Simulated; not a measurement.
# Si3N4 (P6_3/m):S_N, thermodynamic levels from a 126-atom cell

Wanted: the transition levels of a substitutional impurity in Si3N4 (P6_3/m), from a cell of 126 host atoms with 1 N taken out and 1 S put in.

Method: place-levels on PBEsol runs: charge-transition levels and formation energies with image-charge correction and potential alignment at the atomic sites; PAW set soft_1.

## 1. The starting structure

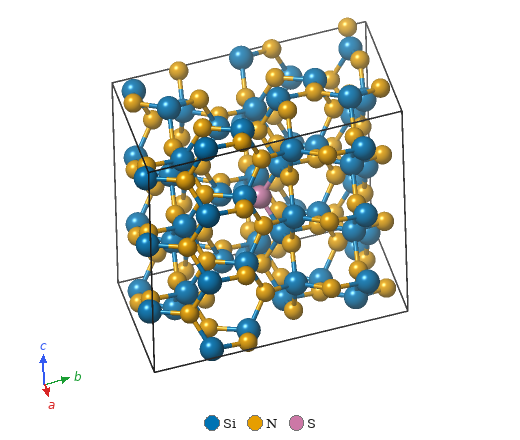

The starting structure, seen slightly off an axis (silicon blue, nitrogen orange, sulfur pink). Bonds to atoms that aren't drawn are left out. Some periodic images of atoms are drawn too.

The cell holds 126 atoms: 54 Si, 71 N and 1 S. Cell: a = 13.206 Å, b = 13.206 Å, c = 8.731 Å, α = 90.0°, β = 90.0°, γ = 120.0°. It derives from Si3N4 (space group P6_3/m). Nearest the centre at fractional (0.576, 0.453, 0.583): S83 at 0.00 Å, Si101 at 1.74 Å, Si59 at 1.74 Å, Si56 at 1.74 Å, N62 at 2.78 Å, N123 at 2.82 Å, N81 at 2.82 Å, N116 at 2.82 Å.

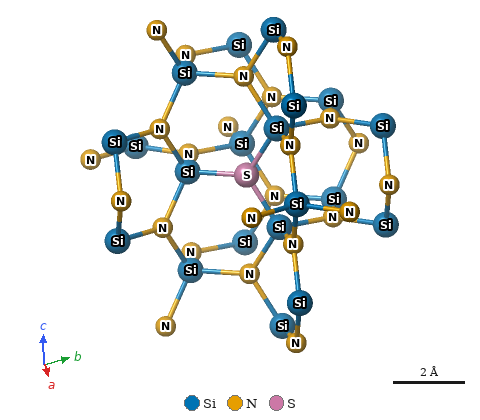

The atoms within 5 Å of the centre.

Known beforehand: the electronic dielectric constant, (4.29, 4.29, 4.37), and the static one, (8.29, 8.29, 8.25), from a response run on this crystal (DFPT, PBEsol) at that run's own cell.

The cell's shortest repeat is 8.7 Å.

## 2. Charge states

A transition level is the Fermi level at which two charge states cost the same, so each charge needs its own total energy, at its own relaxed structure.

Random displacements of about 0.05 Å break the site symmetry at the start, so that the relaxation can reach a distorted minimum if there is one. Forces are taken at one point at (¼, ¼, ¼). The cell holds 1 electron fewer than the neutral one, with a uniform background that keeps it neutral on the whole.

The sampling was tested on the host first: at the k-points planned (1x1x1 shifted 0.25 0.25 0.25) its energy lies 0.000 eV an atom from the dense-mesh value, under the bound of 0.02 eV set for this test; that bounds the host's error, not the defect's.

One state's input; the others differ in charge, spin, start and seed, and in occupations where the table says so.

Input file qp1.relax/input.yaml:

```yaml
crystal:
  lattice:
    - [11.43668588, 6.60297367, 0.0]
    - [-11.43668588, 6.60297367, 0.0]
    - [0.0, 0.0, 8.73076733]
  atoms:
    - { symbol: Si, position: [0.01950046, 0.80655545, 0.25] }
    - { symbol: Si, position: [0.3528338, 0.47322211, 0.25] }
    - { symbol: Si, position: [0.68616713, 0.13988878, 0.25] }
    - { symbol: Si, position: [0.21294502, 0.01950046, 0.08333333] }
    - { symbol: Si, position: [0.54627835, 0.68616713, 0.08333333] }
    - { symbol: Si, position: [0.87961168, 0.3528338, 0.08333333] }
    - { symbol: Si, position: [0.13988878, 0.45372165, 0.08333333] }
    - { symbol: Si, position: [0.47322211, 0.12038832, 0.08333333] }
    - { symbol: Si, position: [0.80655545, 0.78705498, 0.08333333] }
    - { symbol: Si, position: [0.19344455, 0.21294502, 0.25] }
    - { symbol: Si, position: [0.52677789, 0.87961168, 0.25] }
    - { symbol: Si, position: [0.86011122, 0.54627835, 0.25] }
    - { symbol: Si, position: [0.12038832, 0.6471662, 0.25] }
    - { symbol: Si, position: [0.45372165, 0.31383287, 0.25] }
    - { symbol: Si, position: [0.78705498, 0.98049954, 0.25] }
    - { symbol: Si, position: [0.31383287, 0.86011122, 0.08333333] }
    - { symbol: Si, position: [0.6471662, 0.52677789, 0.08333333] }
    - { symbol: Si, position: [0.98049954, 0.19344455, 0.08333333] }
    - { symbol: "N", position: [0.0, 0.66666667, 0.25] }
    - { symbol: "N", position: [0.33333333, 0.33333333, 0.25] }
    - { symbol: "N", position: [0.66666667, 0.0, 0.25] }
    - { symbol: "N", position: [0.0, 0.33333333, 0.08333333] }
    - { symbol: "N", position: [0.33333333, 0.0, 0.08333333] }
    - { symbol: "N", position: [0.66666667, 0.66666667, 0.08333333] }
    - { symbol: "N", position: [0.21345843, 0.45653274, 0.25] }
    - { symbol: "N", position: [0.54679176, 0.12319941, 0.25] }
    - { symbol: "N", position: [0.8801251, 0.78986608, 0.25] }
    - { symbol: "N", position: [0.09025902, 0.8801251, 0.08333333] }
    - { symbol: "N", position: [0.42359235, 0.54679176, 0.08333333] }
    - { symbol: "N", position: [0.75692569, 0.21345843, 0.08333333] }
    - { symbol: "N", position: [0.12319941, 0.57640765, 0.08333333] }
    - { symbol: "N", position: [0.45653274, 0.24307431, 0.08333333] }
    - { symbol: "N", position: [0.78986608, 0.90974098, 0.08333333] }
    - { symbol: "N", position: [0.21013392, 0.09025902, 0.25] }
    - { symbol: "N", position: [0.54346726, 0.75692569, 0.25] }
    - { symbol: "N", position: [0.87680059, 0.42359235, 0.25] }
    - { symbol: "N", position: [0.1198749, 0.21013392, 0.08333333] }
    - { symbol: "N", position: [0.45320824, 0.87680059, 0.08333333] }
    - { symbol: "N", position: [0.78654157, 0.54346726, 0.08333333] }
    - { symbol: "N", position: [0.24307431, 0.78654157, 0.25] }
    - { symbol: "N", position: [0.57640765, 0.45320824, 0.25] }
    - { symbol: "N", position: [0.90974098, 0.1198749, 0.25] }
    - { symbol: Si, position: [0.01950046, 0.80655545, 0.58333333] }
    - { symbol: Si, position: [0.3528338, 0.47322211, 0.58333333] }
    - { symbol: Si, position: [0.68616713, 0.13988878, 0.58333333] }
    - { symbol: Si, position: [0.21294502, 0.01950046, 0.41666667] }
    - { symbol: Si, position: [0.54627835, 0.68616713, 0.41666667] }
    - { symbol: Si, position: [0.87961168, 0.3528338, 0.41666667] }
    - { symbol: Si, position: [0.13988878, 0.45372165, 0.41666667] }
    - { symbol: Si, position: [0.47322211, 0.12038832, 0.41666667] }
    - { symbol: Si, position: [0.80655545, 0.78705498, 0.41666667] }
    - { symbol: Si, position: [0.19344455, 0.21294502, 0.58333333] }
    - { symbol: Si, position: [0.52677789, 0.87961168, 0.58333333] }
    - { symbol: Si, position: [0.86011122, 0.54627835, 0.58333333] }
    - { symbol: Si, position: [0.12038832, 0.6471662, 0.58333333] }
    - { symbol: Si, position: [0.45372165, 0.31383287, 0.58333333] }
    - { symbol: Si, position: [0.78705498, 0.98049954, 0.58333333] }
    - { symbol: Si, position: [0.31383287, 0.86011122, 0.41666667] }
    - { symbol: Si, position: [0.6471662, 0.52677789, 0.41666667] }
    - { symbol: Si, position: [0.98049954, 0.19344455, 0.41666667] }
    - { symbol: "N", position: [0.0, 0.66666667, 0.58333333] }
    - { symbol: "N", position: [0.33333333, 0.33333333, 0.58333333] }
    - { symbol: "N", position: [0.66666667, 0.0, 0.58333333] }
    - { symbol: "N", position: [0.0, 0.33333333, 0.41666667] }
    - { symbol: "N", position: [0.33333333, 0.0, 0.41666667] }
    - { symbol: "N", position: [0.66666667, 0.66666667, 0.41666667] }
    - { symbol: "N", position: [0.21345843, 0.45653274, 0.58333333] }
    - { symbol: "N", position: [0.54679176, 0.12319941, 0.58333333] }
    - { symbol: "N", position: [0.8801251, 0.78986608, 0.58333333] }
    - { symbol: "N", position: [0.09025902, 0.8801251, 0.41666667] }
    - { symbol: "N", position: [0.42359235, 0.54679176, 0.41666667] }
    - { symbol: "N", position: [0.75692569, 0.21345843, 0.41666667] }
    - { symbol: "N", position: [0.12319941, 0.57640765, 0.41666667] }
    - { symbol: "N", position: [0.45653274, 0.24307431, 0.41666667] }
    - { symbol: "N", position: [0.78986608, 0.90974098, 0.41666667] }
    - { symbol: "N", position: [0.21013392, 0.09025902, 0.58333333] }
    - { symbol: "N", position: [0.54346726, 0.75692569, 0.58333333] }
    - { symbol: "N", position: [0.87680059, 0.42359235, 0.58333333] }
    - { symbol: "N", position: [0.1198749, 0.21013392, 0.41666667] }
    - { symbol: "N", position: [0.45320824, 0.87680059, 0.41666667] }
    - { symbol: "N", position: [0.78654157, 0.54346726, 0.41666667] }
    - { symbol: "N", position: [0.24307431, 0.78654157, 0.58333333] }
    - { symbol: S, position: [0.57640765, 0.45320824, 0.58333333] }
    - { symbol: "N", position: [0.90974098, 0.1198749, 0.58333333] }
    - { symbol: Si, position: [0.01950046, 0.80655545, 0.91666667] }
    - { symbol: Si, position: [0.3528338, 0.47322211, 0.91666667] }
    - { symbol: Si, position: [0.68616713, 0.13988878, 0.91666667] }
    - { symbol: Si, position: [0.21294502, 0.01950046, 0.75] }
    - { symbol: Si, position: [0.54627835, 0.68616713, 0.75] }
    - { symbol: Si, position: [0.87961168, 0.3528338, 0.75] }
    - { symbol: Si, position: [0.13988878, 0.45372165, 0.75] }
    - { symbol: Si, position: [0.47322211, 0.12038832, 0.75] }
    - { symbol: Si, position: [0.80655545, 0.78705498, 0.75] }
    - { symbol: Si, position: [0.19344455, 0.21294502, 0.91666667] }
    - { symbol: Si, position: [0.52677789, 0.87961168, 0.91666667] }
    - { symbol: Si, position: [0.86011122, 0.54627835, 0.91666667] }
    - { symbol: Si, position: [0.12038832, 0.6471662, 0.91666667] }
    - { symbol: Si, position: [0.45372165, 0.31383287, 0.91666667] }
    - { symbol: Si, position: [0.78705498, 0.98049954, 0.91666667] }
    - { symbol: Si, position: [0.31383287, 0.86011122, 0.75] }
    - { symbol: Si, position: [0.6471662, 0.52677789, 0.75] }
    - { symbol: Si, position: [0.98049954, 0.19344455, 0.75] }
    - { symbol: "N", position: [0.0, 0.66666667, 0.91666667] }
    - { symbol: "N", position: [0.33333333, 0.33333333, 0.91666667] }
    - { symbol: "N", position: [0.66666667, 0.0, 0.91666667] }
    - { symbol: "N", position: [0.0, 0.33333333, 0.75] }
    - { symbol: "N", position: [0.33333333, 0.0, 0.75] }
    - { symbol: "N", position: [0.66666667, 0.66666667, 0.75] }
    - { symbol: "N", position: [0.21345843, 0.45653274, 0.91666667] }
    - { symbol: "N", position: [0.54679176, 0.12319941, 0.91666667] }
    - { symbol: "N", position: [0.8801251, 0.78986608, 0.91666667] }
    - { symbol: "N", position: [0.09025902, 0.8801251, 0.75] }
    - { symbol: "N", position: [0.42359235, 0.54679176, 0.75] }
    - { symbol: "N", position: [0.75692569, 0.21345843, 0.75] }
    - { symbol: "N", position: [0.12319941, 0.57640765, 0.75] }
    - { symbol: "N", position: [0.45653274, 0.24307431, 0.75] }
    - { symbol: "N", position: [0.78986608, 0.90974098, 0.75] }
    - { symbol: "N", position: [0.21013392, 0.09025902, 0.91666667] }
    - { symbol: "N", position: [0.54346726, 0.75692569, 0.91666667] }
    - { symbol: "N", position: [0.87680059, 0.42359235, 0.91666667] }
    - { symbol: "N", position: [0.1198749, 0.21013392, 0.75] }
    - { symbol: "N", position: [0.45320824, 0.87680059, 0.75] }
    - { symbol: "N", position: [0.78654157, 0.54346726, 0.75] }
    - { symbol: "N", position: [0.24307431, 0.78654157, 0.91666667] }
    - { symbol: "N", position: [0.57640765, 0.45320824, 0.91666667] }
    - { symbol: "N", position: [0.90974098, 0.1198749, 0.91666667] }
  host:
    repeats: [1, 1, 3]
    atoms:
      - { symbol: Si, position: [0.01950046, 0.80655545, 0.75] }
      - { symbol: Si, position: [0.3528338, 0.47322211, 0.75] }
      # ... 40 more atoms of the perfect host
total_charge: 1
basis:
  ecutwfc: 420
  xc_grid: 2
hamiltonian:
  xc: pbesol
  pseudopotentials: { kind: paw, paw: { folder: soft_1 }, xc_functional: pbe }
kpoints:
  mp_grid: { grid: [1, 1, 1], shift: [0.25, 0.25, 0.25] }
scf:
  occupations: { method: fixed }
  max_iter: 100
output:
  forces: true
  charged_corrections:
    epsilon: [4.29, 4.29, 4.37]
    static_epsilon: [8.29, 8.29, 8.25]
    defect_position: [0.576408, 0.453208, 0.583333]
relax:
  f_tol: 0.02
  max_steps: 80
  random_displacement: { amplitude: 0.05, seed: 8567 }
checkpoint:
  write: "../qp1.relax.run"
  compress: false
  write_wavefunctions: true
  write_every: 100000
```

On the command line:

```bash
$ dft run input.yaml --threads 8 --pin off --max-ram 22609MiB --backend cpu --events-out ev --progress --plain --runs-dir out
```

Defect states can disperse in a cell of this size, so the energy is taken again at a 2×2×2 shifted mesh, on the relaxed structure.

The run of this state that the levels use, under PBEsol:

Input file qp1.point/input.yaml:

```yaml
crystal:
  checkpoint: "../qp1.relax.run"
  host: checkpoint
total_charge: 1
basis:
  ecutwfc: 420
  xc_grid: 2
hamiltonian:
  xc: pbesol
  pseudopotentials: { kind: paw, paw: { folder: soft_1 }, xc_functional: pbe }
kpoints:
  mp_grid: { grid: [2, 2, 2], shift: [0.5, 0.5, 0.5] }
scf:
  occupations: { method: fermi_dirac, width: 0.01 }
  max_iter: 100
output:
  forces: true
  eigenvalues: true
  charged_corrections:
    epsilon: [4.29, 4.29, 4.37]
    static_epsilon: [8.29, 8.29, 8.25]
    defect_position: [0.576408, 0.453208, 0.583333]
  eigenstates: { localisation: true }
  populations: true
  band_densities: [{ bands: [v1, v1] }, { bands: [c1, c1] }]
  write_density: true
  write_potential: true
  volumetric_format: npy
checkpoint:
  read: "../qp1.relax.run"
  write: "../qp1.point.run"
  compress: false
  write_wavefunctions: false
  write_every: 100000
```

Relaxations under PBEsol at one point at (¼, ¼, ¼); times on 8 threads of Arm Neoverse V2, shared host:

```
charge  moment (μB)  occupations    outcome  steps  largest displacement against the far atoms (Å)     time
     0            1        fixed  converged     11                                            0.73  5.3 min
    +1            0        fixed  converged     14                                            0.73  3.3 min
```

Single points under PBEsol at a 2×2×2 shifted mesh; times on 8 threads of Arm Neoverse V2, shared host:

```
charge  moment (μB)  occupations    outcome     time
     0            1  fermi-dirac  converged  4.7 min
    +1            0  fermi-dirac  converged    2 min
```

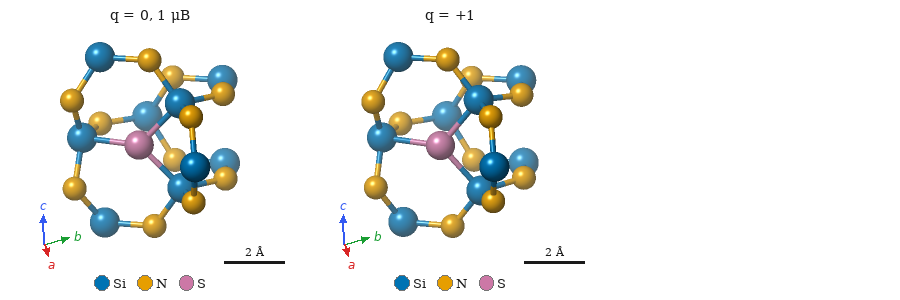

The structures near the centre after relaxation with PBEsol, by charge.

Distances (Å) from S83 to the nearest atoms after relaxation with PBEsol:

```
charge  moment (μB)       1.       2.       3.      4.      5.      6.
     0            1  Si 2.06  Si 2.06  Si 2.17  N 2.71  N 2.71  N 2.92
    +1            0  Si 2.09  Si 2.09  Si 2.27  N 2.71  N 2.71  N 2.89
```

(Continued in part 2 of 2.)

[Logs are printed without paths, hosts, clocks, repeated set-up lines and the standing remarks that a program may print on its own settings, such as how far it seeks lower states.]

[Hosts, paths, dates, database ids (printed as entryN), source tags and the programs' standing remarks are cut or masked in the printed files.]

[Where a table of states has a column of steps, it counts the stored structures, which are thinned; the runs took as many ionic steps or more.]

[A defect's name tells the site on which it was built; relaxed atoms can leave that site.]

[For some hosts the program warned that the k-mesh of the response run may be too coarse for force constants and the static dielectric constant; such warnings are not shown here.]
